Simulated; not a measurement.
# BH₃ (triplet): PBE, r2SCAN, PBE0, B3LYP over vertical spin and charge gaps and displaced geometries, cc-pVTZ, part 2 of 3

Gaussian basis; cc-pVTZ, all electrons in the functionals. Earlier steps stand in the parts before.

**15. r2SCAN, displaced geometry v2**

The input, in.yaml:

```yaml
crystal:
  periodic: [false, false, false]
  atoms:
    - {symbol: B, position_ang: [-0.096070, 0.006930, 0.086383]}
    - {symbol: H, position_ang: [0.165366, 0.554382, -0.982963]}
    - {symbol: H, position_ang: [0.540055, -0.017176, 1.029366]}
    - {symbol: H, position_ang: [0.325012, -0.611533, -0.972930]}
basis:
  gaussian: {orbitals: cc-pVTZ}
magnetization: {spin_polarized: true, initial_magnetization: 2}
hamiltonian: {xc: {name: r2SCAN}}
output: {forces: true}
```

On the command line:

```
$ dft run in.yaml --threads 1 --pin off --events-out ev --progress --plain --max-ram 2393MiB
```

Standard output:

```text
Functional definition: r2SCAN
  name "r2SCAN"
  cite "Furness, Kaplan, Ning, Perdew & Sun, J. Phys. Chem. Lett. 11, 8208 (2020) doi:10.1021/acs.jpclett.0c02405"
  cite "Furness, Kaplan, Ning, Perdew & Sun, J. Phys. Chem. Lett. 11, 9248 (2020) doi:10.1021/acs.jpclett.0c03077"
  parent r2scan
  parameter k0 = 0.174
  parameter k1 = 0.065
  parameter a1 = 4.9479
  exchange = r2scan_x(k0 = k0, k1 = k1, a1 = a1)
  correlation = r2scan_c
392 factors; their error is unknown
mean field evaluation 1: about -718.6528 eV, gradient 1.4e1 eV
mean field evaluation 2: about -719.2749 eV, gradient 1.0e1 eV
mean field evaluation 4: about -720.0039 eV, gradient 2.9e-1 eV
mean field evaluation 8: about -719.9946 eV, gradient 9.0e-3 eV
mean field -719.99461862 eV, -26.4593142044 hartree, gradient 6.8e-5 eV, S^2 2.006171; 0 other end points of the search recorded, 0 dependent functions left out
the calculation of the forces begins
reference -719.99463045 eV, -26.4593146392 hartree; 5, 3 occupied and 67, 69 virtual orbitals, 392 factors
Total energy: -719.99463045 eV, -26.4593146392 hartree
Atom 0 at    -0.096070     0.006930     0.086383 Å, force    -1.118139    -0.575265    -0.523991 eV/Å
Atom 1 at     0.165366     0.554382    -0.982963 Å, force     0.368969     0.141892    -0.541870 eV/Å
Atom 2 at     0.540055    -0.017176     1.029366 Å, force     0.847851     0.106980     0.940907 eV/Å
Atom 3 at     0.325012    -0.611533    -0.972930 Å, force    -0.098681     0.326393     0.124954 eV/Å
Dipole moment:     0.156904     0.010125    -0.255677 e Å
```

Wall time 1.3 s (1 thread of Arm Neoverse V2, shared host).

From the report: ⟨S²⟩ of the determinant 2.006 (pure triplet: 2.00).

From charge 0, triplet: +8.8 kJ/mol.

**16. PBE0, charge 0, triplet**

The input, in.yaml:

```yaml
crystal:
  periodic: [false, false, false]
  atoms:
    - {symbol: B, position_ang: [-0.114887, 0.000009, 0.089052]}
    - {symbol: H, position_ang: [0.311423, 0.539087, -0.991887]}
    - {symbol: H, position_ang: [0.609492, -0.000048, 1.028622]}
    - {symbol: H, position_ang: [0.311340, -0.539134, -0.991888]}
basis:
  gaussian: {orbitals: cc-pVTZ}
magnetization: {spin_polarized: true, initial_magnetization: 2}
hamiltonian: {xc: {name: PBE0}}
output: {orbitals: {seedname: orbitals}}
```

The command is unchanged.

Standard output, shortened:

```text
Functional definition: PBE0
  name "PBE0"
  cite "Adamo & Barone, J. Chem. Phys. 110, 6158 (1999) doi:10.1063/1.478522"
  cite "Perdew, Burke & Ernzerhof, Phys. Rev. Lett. 77, 3865 (1996) doi:10.1103/PhysRevLett.77.3865"
  parent pbe
[...]
392 factors; their error is unknown
[...]
mean field -719.38574608 eV, -26.4369385512 hartree, gradient 4.2e-5 eV, S^2 2.003666; 0 other end points of the search recorded, 0 dependent functions left out
reference -719.38577207 eV, -26.4369395064 hartree; 5, 3 occupied and 67, 69 virtual orbitals, 392 factors
Total energy: -719.38577207 eV, -26.4369395064 hartree
```

Run time: 0.69 s. Hardware: 1 thread of Arm Neoverse V2, shared host.

From the report: ⟨S²⟩ of the determinant 2.004 (pure triplet: 2.00).

The fields below are evaluated on a grid from the run's orbitals.

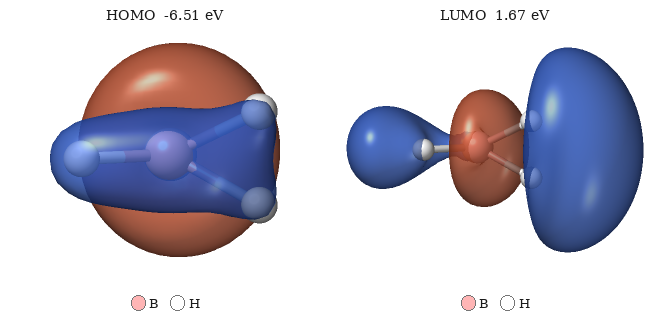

Frontier orbitals at PBE0/cc-pVTZ (alpha spin); each surface holds 70 % of the orbital's density, blue and red mark the sign.

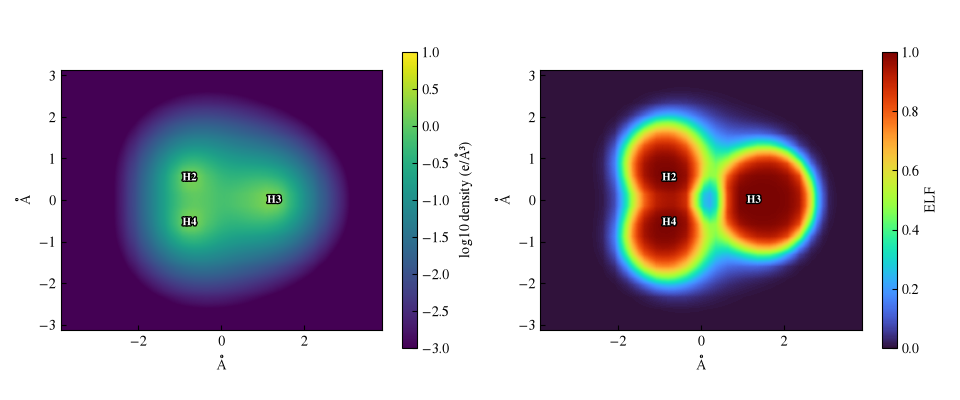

Density (left) and ELF (right) in a plane through or near 3 of the atoms.

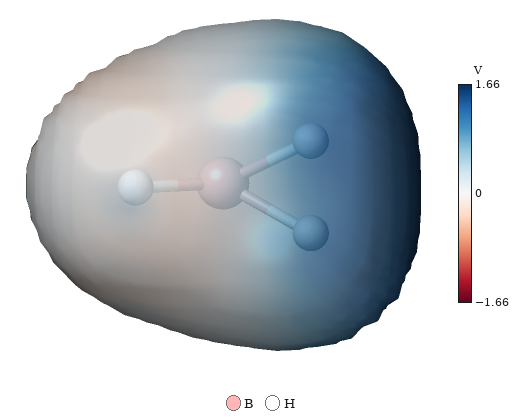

The potential that a unit positive charge feels on the 0.002 e/bohr³ surface, from -0.65 V near B1 to 1.66 V near H2.

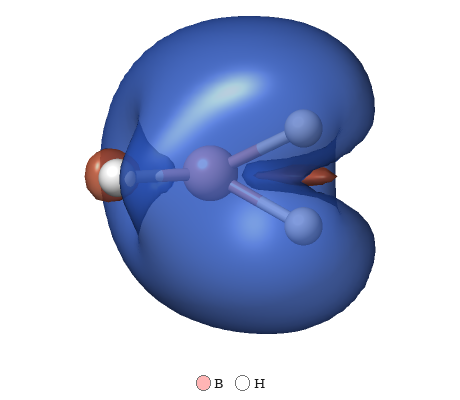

Spin density at ±0.02 e/Å³ (alpha excess blue, beta excess red).

**17. PBE0, charge 0, singlet**

Changes to in.yaml since step 16:

```diff
@@ -9,4 +9,4 @@
   gaussian: {orbitals: cc-pVTZ}
-magnetization: {spin_polarized: true, initial_magnetization: 2}
+magnetization: {spin_polarized: true, initial_magnetization: 0}
 hamiltonian: {xc: {name: PBE0}}
-output: {orbitals: {seedname: orbitals}}
+output: {forces: true, orbitals: {seedname: orbitals}}
```

Launched as before.

Standard output, shortened:

```text
Functional definition: PBE0
  name "PBE0"
  cite "Adamo & Barone, J. Chem. Phys. 110, 6158 (1999) doi:10.1063/1.478522"
  cite "Perdew, Burke & Ernzerhof, Phys. Rev. Lett. 77, 3865 (1996) doi:10.1103/PhysRevLett.77.3865"
  parent pbe
[...]
392 factors; their error is unknown
[...]
mean field -719.17432617 eV, -26.4291690129 hartree, gradient 5.6e-6 eV, S^2 0.744375; 4 other end points of the search recorded, 0 dependent functions left out
[...]
Total energy: -719.17435022 eV, -26.4291698966 hartree
Atom 0 at    -0.114887     0.000009     0.089052 Å, force     2.278650    -0.000174    -2.095672 eV/Å
Atom 1 at     0.311423     0.539087    -0.991887 Å, force    -0.783793     1.564434     0.823859 eV/Å
Atom 2 at     0.609492    -0.000048     1.028622 Å, force    -0.710822     0.000055     0.447955 eV/Å
Atom 3 at     0.311340    -0.539134    -0.991888 Å, force    -0.784034    -1.564314     0.823857 eV/Å
Dipole moment:    -0.005637     0.000001    -0.156409 e Å
```

Wall time 2.2 s (1 thread of Arm Neoverse V2, shared host).

From the report: ⟨S²⟩ of the determinant 0.744 (pure singlet: 0.00). The determinant is far from a pure spin state, so its energy mixes those of several spin states (harmless only where they are near-degenerate, as at dissociation).

From charge 0, triplet: +20.4 kJ/mol.

**18. PBE0, charge 0, quintet**

Changes to in.yaml since step 17:

```diff
@@ -9,3 +9,3 @@
   gaussian: {orbitals: cc-pVTZ}
-magnetization: {spin_polarized: true, initial_magnetization: 0}
+magnetization: {spin_polarized: true, initial_magnetization: 4}
 hamiltonian: {xc: {name: PBE0}}
```

The command is unchanged.

Standard output, shortened:

```text
Functional definition: PBE0
  name "PBE0"
  cite "Adamo & Barone, J. Chem. Phys. 110, 6158 (1999) doi:10.1063/1.478522"
  cite "Perdew, Burke & Ernzerhof, Phys. Rev. Lett. 77, 3865 (1996) doi:10.1103/PhysRevLett.77.3865"
  parent pbe
[...]
392 factors; their error is unknown
[...]
mean field -709.14906046 eV, -26.0607472936 hartree, gradient 3.8e-6 eV, S^2 6.001126; 3 other end points of the search recorded, 0 dependent functions left out
[...]
Total energy: -709.14908841 eV, -26.0607483205 hartree
Atom 0 at    -0.114887     0.000009     0.089052 Å, force    -5.273308     0.000409    -2.036328 eV/Å
Atom 1 at     0.311423     0.539087    -0.991887 Å, force     0.586916     0.578765    -1.858386 eV/Å
Atom 2 at     0.609492    -0.000048     1.028622 Å, force     4.099564    -0.000321     5.753101 eV/Å
Atom 3 at     0.311340    -0.539134    -0.991888 Å, force     0.586827    -0.578853    -1.858387 eV/Å
Dipole moment:     0.160598    -0.000013     0.178824 e Å
```

It took 1.6 s on 1 thread of Arm Neoverse V2, shared host.

From the report: ⟨S²⟩ of the determinant 6.001 (pure quintet: 6.00).

From charge 0, triplet: +987.7 kJ/mol.

**19. PBE0, charge 1, doublet**

Changes to in.yaml since step 18:

```diff
@@ -9,3 +9,4 @@
   gaussian: {orbitals: cc-pVTZ}
-magnetization: {spin_polarized: true, initial_magnetization: 4}
+total_charge: 1
+magnetization: {spin_polarized: true, initial_magnetization: 1}
 hamiltonian: {xc: {name: PBE0}}
```

The command is unchanged.

Standard output, shortened:

```text
Functional definition: PBE0
  name "PBE0"
  cite "Adamo & Barone, J. Chem. Phys. 110, 6158 (1999) doi:10.1063/1.478522"
  cite "Perdew, Burke & Ernzerhof, Phys. Rev. Lett. 77, 3865 (1996) doi:10.1103/PhysRevLett.77.3865"
  parent pbe
[...]
392 factors; their error is unknown
[...]
mean field -709.90524212 eV, -26.0885364568 hartree, gradient 4.3e-5 eV, S^2 0.756562; 1 other end points of the search recorded, 0 dependent functions left out
[...]
Total energy: -709.90526661 eV, -26.0885373569 hartree
Atom 0 at    -0.114887     0.000009     0.089052 Å, force     3.079327    -0.000237    -0.737840 eV/Å
Atom 1 at     0.311423     0.539087    -0.991887 Å, force    -0.861550     0.592068    -0.090581 eV/Å
Atom 2 at     0.609492    -0.000048     1.028622 Å, force    -1.356135     0.000104     0.919003 eV/Å
Atom 3 at     0.311340    -0.539134    -0.991888 Å, force    -0.861642    -0.591934    -0.090582 eV/Å
Dipole moment:    -0.165659     0.000013    -0.242335 e Å
```

Run time: 0.87 s. Hardware: 1 thread of Arm Neoverse V2, shared host.

From the report: ⟨S²⟩ of the determinant 0.757 (pure doublet: 0.75).

From charge 0, triplet: +914.7 kJ/mol.

**20. PBE0, charge 1, quartet**

Changes to in.yaml since step 19:

```diff
@@ -10,3 +10,3 @@
 total_charge: 1
-magnetization: {spin_polarized: true, initial_magnetization: 1}
+magnetization: {spin_polarized: true, initial_magnetization: 3}
 hamiltonian: {xc: {name: PBE0}}
```

The command is unchanged.

Standard output, shortened:

```text
Functional definition: PBE0
  name "PBE0"
  cite "Adamo & Barone, J. Chem. Phys. 110, 6158 (1999) doi:10.1063/1.478522"
  cite "Perdew, Burke & Ernzerhof, Phys. Rev. Lett. 77, 3865 (1996) doi:10.1103/PhysRevLett.77.3865"
  parent pbe
[...]
392 factors; their error is unknown
[...]
mean field -705.55067340 eV, -25.9285090080 hartree, gradient 1.2e-5 eV, S^2 3.751103; 0 other end points of the search recorded, 0 dependent functions left out
[...]
Total energy: -705.55070056 eV, -25.9285100061 hartree
Atom 0 at    -0.114887     0.000009     0.089052 Å, force    -4.786097     0.000373    -4.311878 eV/Å
Atom 1 at     0.311423     0.539087    -0.991887 Å, force     0.424446     1.043221     0.572665 eV/Å
Atom 2 at     0.609492    -0.000048     1.028622 Å, force     3.937365    -0.000306     3.166551 eV/Å
Atom 3 at     0.311340    -0.539134    -0.991888 Å, force     0.424285    -1.043287     0.572663 eV/Å
Dipole moment:     0.345487    -0.000027     0.062280 e Å
```

It took 0.72 s on 1 thread of Arm Neoverse V2, shared host.

From the report: ⟨S²⟩ of the determinant 3.751 (pure quartet: 3.75).

From charge 0, triplet: +1334.9 kJ/mol.

**21. PBE0, displaced geometry v1**

The input, in.yaml:

```yaml
crystal:
  periodic: [false, false, false]
  atoms:
    - {symbol: B, position_ang: [-0.114206, -0.000529, 0.095527]}
    - {symbol: H, position_ang: [0.311271, 0.522407, -0.996565]}
    - {symbol: H, position_ang: [0.657304, 0.042583, 0.981331]}
    - {symbol: H, position_ang: [0.256375, -0.559318, -1.009377]}
basis:
  gaussian: {orbitals: cc-pVTZ}
magnetization: {spin_polarized: true, initial_magnetization: 2}
hamiltonian: {xc: {name: PBE0}}
output: {orbitals: {seedname: orbitals}}
```

Launched as before.

Standard output, shortened:

```text
Functional definition: PBE0
  name "PBE0"
  cite "Adamo & Barone, J. Chem. Phys. 110, 6158 (1999) doi:10.1063/1.478522"
  cite "Perdew, Burke & Ernzerhof, Phys. Rev. Lett. 77, 3865 (1996) doi:10.1103/PhysRevLett.77.3865"
  parent pbe
[...]
392 factors; their error is unknown
[...]
mean field -719.37826670 eV, -26.4366636891 hartree, gradient 2.7e-5 eV, S^2 2.003565; 0 other end points of the search recorded, 0 dependent functions left out
reference -719.37829262 eV, -26.4366646416 hartree; 5, 3 occupied and 67, 69 virtual orbitals, 392 factors
Total energy: -719.37829262 eV, -26.4366646416 hartree
```

It took 0.6 s on 1 thread of Arm Neoverse V2, shared host.

From the report: ⟨S²⟩ of the determinant 2.004 (pure triplet: 2.00).

From charge 0, triplet: +0.7 kJ/mol.

**22. PBE0, displaced geometry v2**

The input, in.yaml:

```yaml
crystal:
  periodic: [false, false, false]
  atoms:
    - {symbol: B, position_ang: [-0.096070, 0.006930, 0.086383]}
    - {symbol: H, position_ang: [0.165366, 0.554382, -0.982963]}
    - {symbol: H, position_ang: [0.540055, -0.017176, 1.029366]}
    - {symbol: H, position_ang: [0.325012, -0.611533, -0.972930]}
basis:
  gaussian: {orbitals: cc-pVTZ}
magnetization: {spin_polarized: true, initial_magnetization: 2}
hamiltonian: {xc: {name: PBE0}}
output: {forces: true, orbitals: {seedname: orbitals}}
```

Launched as before.

Standard output, shortened:

```text
Functional definition: PBE0
  name "PBE0"
  cite "Adamo & Barone, J. Chem. Phys. 110, 6158 (1999) doi:10.1063/1.478522"
  cite "Perdew, Burke & Ernzerhof, Phys. Rev. Lett. 77, 3865 (1996) doi:10.1103/PhysRevLett.77.3865"
  parent pbe
[...]
392 factors; their error is unknown
[...]
mean field -719.30413671 eV, -26.4339394622 hartree, gradient 3.9e-5 eV, S^2 2.004156; 0 other end points of the search recorded, 0 dependent functions left out
[...]
Total energy: -719.30416244 eV, -26.4339404077 hartree
Atom 0 at    -0.096070     0.006930     0.086383 Å, force    -1.057484    -0.598684    -0.589509 eV/Å
Atom 1 at     0.165366     0.554382    -0.982963 Å, force     0.350448     0.166304    -0.537945 eV/Å
Atom 2 at     0.540055    -0.017176     1.029366 Å, force     0.833910     0.114740     0.985372 eV/Å
Atom 3 at     0.325012    -0.611533    -0.972930 Å, force    -0.126873     0.317640     0.142081 eV/Å
Dipole moment:     0.163665     0.010166    -0.256940 e Å
```

Run time: 0.72 s. Hardware: 1 thread of Arm Neoverse V2, shared host.

From the report: ⟨S²⟩ of the determinant 2.004 (pure triplet: 2.00).

From charge 0, triplet: +7.9 kJ/mol.

Orbitals, density, ELF and potential are computed afterwards from the orbital file.

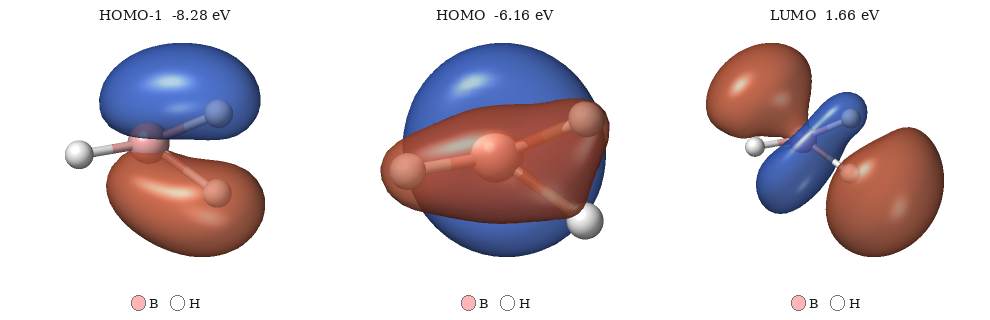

PBE0/cc-pVTZ orbitals (alpha spin) near the gap, drawn at the value that encloses 70 % of each; the two colours are the two signs.

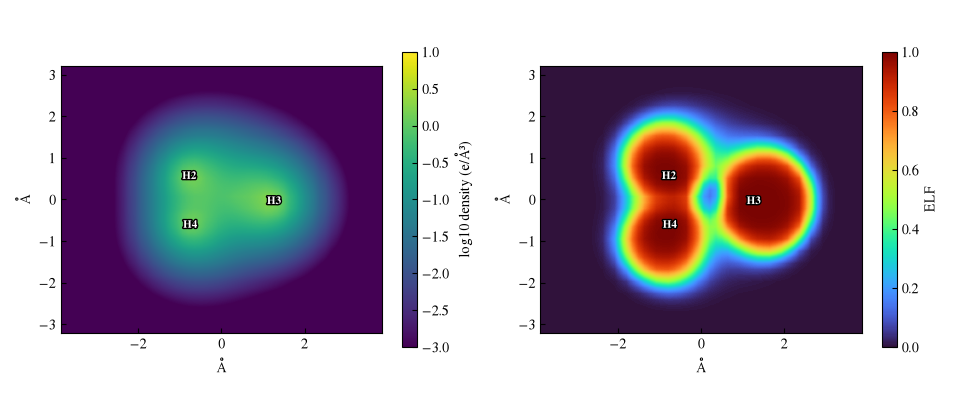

Density (left) and ELF (right) in a plane through or near 3 of the atoms.

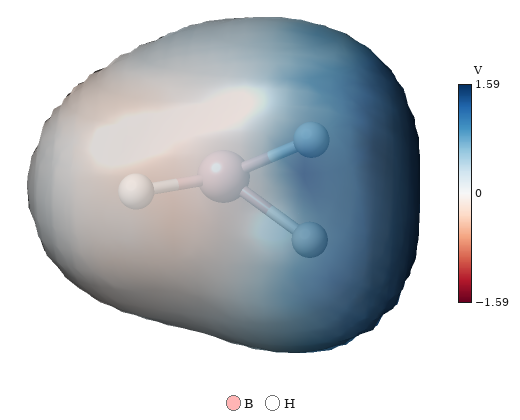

Electrostatic potential on the surface of density 0.002 e/bohr³; red is low, blue high. It runs from -0.75 V near B1 to 1.59 V near H2.

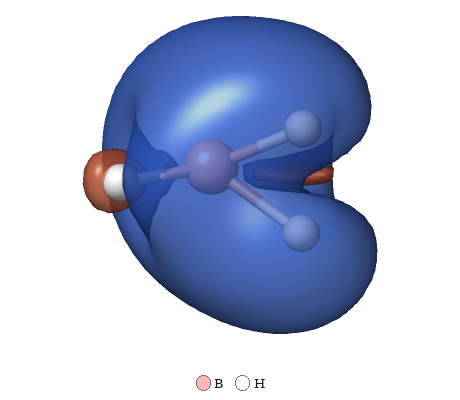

Spin density at ±0.02 e/Å³ (alpha excess blue, beta excess red).

**23. B3LYP, charge 0, triplet**

The input, in.yaml:

```yaml
crystal:
  periodic: [false, false, false]
  atoms:
    - {symbol: B, position_ang: [-0.114887, 0.000009, 0.089052]}
    - {symbol: H, position_ang: [0.311423, 0.539087, -0.991887]}
    - {symbol: H, position_ang: [0.609492, -0.000048, 1.028622]}
    - {symbol: H, position_ang: [0.311340, -0.539134, -0.991888]}
basis:
  gaussian: {orbitals: cc-pVTZ}
magnetization: {spin_polarized: true, initial_magnetization: 2}
hamiltonian: {xc: {name: B3LYP}}
```

The command is unchanged.

Standard output, shortened:

```text
Functional definition: B3LYP
  name "B3LYP"
  cite "Stephens, Devlin, Chabalowski & Frisch, J. Phys. Chem. 98, 11623 (1994) doi:10.1021/j100096a001"
  cite "Becke, Phys. Rev. A 38, 3098 (1988) doi:10.1103/PhysRevA.38.3098"
  cite "Lee, Yang & Parr, Phys. Rev. B 37, 785 (1988) doi:10.1103/PhysRevB.37.785"
  cite "Vosko, Wilk & Nusair, Can. J. Phys. 58, 1200 (1980) doi:10.1139/p80-159"
[...]
392 factors; their error is unknown
[...]
mean field -720.68188181 eV, -26.4845706610 hartree, gradient 4.4e-5 eV, S^2 2.002507; 0 other end points of the search recorded, 0 dependent functions left out
reference -720.68207245 eV, -26.4845776667 hartree; 5, 3 occupied and 67, 69 virtual orbitals, 392 factors
Total energy: -720.68207245 eV, -26.4845776667 hartree
```

Run time: 0.66 s. Hardware: 1 thread of Arm Neoverse V2, shared host.

From the report: ⟨S²⟩ of the determinant 2.003 (pure triplet: 2.00).

**24. B3LYP, charge 0, singlet**

Changes to in.yaml since step 23:

```diff
@@ -9,3 +9,3 @@
   gaussian: {orbitals: cc-pVTZ}
-magnetization: {spin_polarized: true, initial_magnetization: 2}
+magnetization: {spin_polarized: true, initial_magnetization: 0}
 hamiltonian: {xc: {name: B3LYP}}
```

The command is unchanged.

Standard output, shortened:

```text
Functional definition: B3LYP
  name "B3LYP"
  cite "Stephens, Devlin, Chabalowski & Frisch, J. Phys. Chem. 98, 11623 (1994) doi:10.1021/j100096a001"
  cite "Becke, Phys. Rev. A 38, 3098 (1988) doi:10.1103/PhysRevA.38.3098"
  cite "Lee, Yang & Parr, Phys. Rev. B 37, 785 (1988) doi:10.1103/PhysRevB.37.785"
  cite "Vosko, Wilk & Nusair, Can. J. Phys. 58, 1200 (1980) doi:10.1139/p80-159"
[...]
392 factors; their error is unknown
[...]
mean field -720.60204993 eV, -26.4816368935 hartree, gradient 9.7e-6 eV, S^2 0.691641; 3 other end points of the search recorded, 0 dependent functions left out
reference -720.60223983 eV, -26.4816438720 hartree; 4, 4 occupied and 68, 68 virtual orbitals, 392 factors
Total energy: -720.60223983 eV, -26.4816438720 hartree
```

Wall time 2.1 s (1 thread of Arm Neoverse V2, shared host).

From the report: ⟨S²⟩ of the determinant 0.692 (pure singlet: 0.00). The determinant is far from a pure spin state, so its energy mixes those of several spin states (harmless only where they are near-degenerate, as at dissociation).

From charge 0, triplet: +7.7 kJ/mol.

**25. B3LYP, charge 0, quintet**

Changes to in.yaml since step 24:

```diff
@@ -9,3 +9,3 @@
   gaussian: {orbitals: cc-pVTZ}
-magnetization: {spin_polarized: true, initial_magnetization: 0}
+magnetization: {spin_polarized: true, initial_magnetization: 4}
 hamiltonian: {xc: {name: B3LYP}}
```

The command is unchanged.

Standard output, shortened:

```text
Functional definition: B3LYP
  name "B3LYP"
  cite "Stephens, Devlin, Chabalowski & Frisch, J. Phys. Chem. 98, 11623 (1994) doi:10.1021/j100096a001"
  cite "Becke, Phys. Rev. A 38, 3098 (1988) doi:10.1103/PhysRevA.38.3098"
  cite "Lee, Yang & Parr, Phys. Rev. B 37, 785 (1988) doi:10.1103/PhysRevB.37.785"
  cite "Vosko, Wilk & Nusair, Can. J. Phys. 58, 1200 (1980) doi:10.1139/p80-159"
[...]
392 factors; their error is unknown
[...]
mean field -710.20149108 eV, -26.0994234053 hartree, gradient 1.1e-5 eV, S^2 6.001132; 6 other end points of the search recorded, 0 dependent functions left out
reference -710.20169514 eV, -26.0994309042 hartree; 6, 2 occupied and 66, 70 virtual orbitals, 392 factors
Total energy: -710.20169514 eV, -26.0994309042 hartree
```

It took 2.5 s on 1 thread of Arm Neoverse V2, shared host.

From the report: ⟨S²⟩ of the determinant 6.001 (pure quintet: 6.00).

From charge 0, triplet: +1011.2 kJ/mol.

**26. B3LYP, charge 1, doublet**

Changes to in.yaml since step 25:

```diff
@@ -9,3 +9,4 @@
   gaussian: {orbitals: cc-pVTZ}
-magnetization: {spin_polarized: true, initial_magnetization: 4}
+total_charge: 1
+magnetization: {spin_polarized: true, initial_magnetization: 1}
 hamiltonian: {xc: {name: B3LYP}}
```

The command is unchanged.

Standard output, shortened:

```text
Functional definition: B3LYP
  name "B3LYP"
  cite "Stephens, Devlin, Chabalowski & Frisch, J. Phys. Chem. 98, 11623 (1994) doi:10.1021/j100096a001"
  cite "Becke, Phys. Rev. A 38, 3098 (1988) doi:10.1103/PhysRevA.38.3098"
  cite "Lee, Yang & Parr, Phys. Rev. B 37, 785 (1988) doi:10.1103/PhysRevB.37.785"
  cite "Vosko, Wilk & Nusair, Can. J. Phys. 58, 1200 (1980) doi:10.1139/p80-159"
[...]
392 factors; their error is unknown
[...]
mean field -711.26811596 eV, -26.1386211467 hartree, gradient 4.6e-5 eV, S^2 0.754638; 1 other end points of the search recorded, 0 dependent functions left out
reference -711.26829411 eV, -26.1386276936 hartree; 4, 3 occupied and 68, 69 virtual orbitals, 392 factors
Total energy: -711.26829411 eV, -26.1386276936 hartree
```

Wall time 0.75 s (1 thread of Arm Neoverse V2, shared host).

From the report: ⟨S²⟩ of the determinant 0.755 (pure doublet: 0.75).

From charge 0, triplet: +908.3 kJ/mol.

**27. B3LYP, charge 1, quartet**

Changes to in.yaml since step 26:

```diff
@@ -10,3 +10,3 @@
 total_charge: 1
-magnetization: {spin_polarized: true, initial_magnetization: 1}
+magnetization: {spin_polarized: true, initial_magnetization: 3}
 hamiltonian: {xc: {name: B3LYP}}
```

Launched as before.

Standard output, shortened:

```text
Functional definition: B3LYP
  name "B3LYP"
  cite "Stephens, Devlin, Chabalowski & Frisch, J. Phys. Chem. 98, 11623 (1994) doi:10.1021/j100096a001"
  cite "Becke, Phys. Rev. A 38, 3098 (1988) doi:10.1103/PhysRevA.38.3098"
  cite "Lee, Yang & Parr, Phys. Rev. B 37, 785 (1988) doi:10.1103/PhysRevB.37.785"
  cite "Vosko, Wilk & Nusair, Can. J. Phys. 58, 1200 (1980) doi:10.1139/p80-159"
[...]
392 factors; their error is unknown
[...]
mean field -706.63553606 eV, -25.9683769754 hartree, gradient 4.9e-5 eV, S^2 3.751177; 0 other end points of the search recorded, 0 dependent functions left out
reference -706.63571839 eV, -25.9683836761 hartree; 5, 2 occupied and 67, 70 virtual orbitals, 392 factors
Total energy: -706.63571839 eV, -25.9683836761 hartree
```

It took 0.66 s on 1 thread of Arm Neoverse V2, shared host.

From the report: ⟨S²⟩ of the determinant 3.751 (pure quartet: 3.75).

From charge 0, triplet: +1355.3 kJ/mol.

(Part 2 of 3 ends here.)
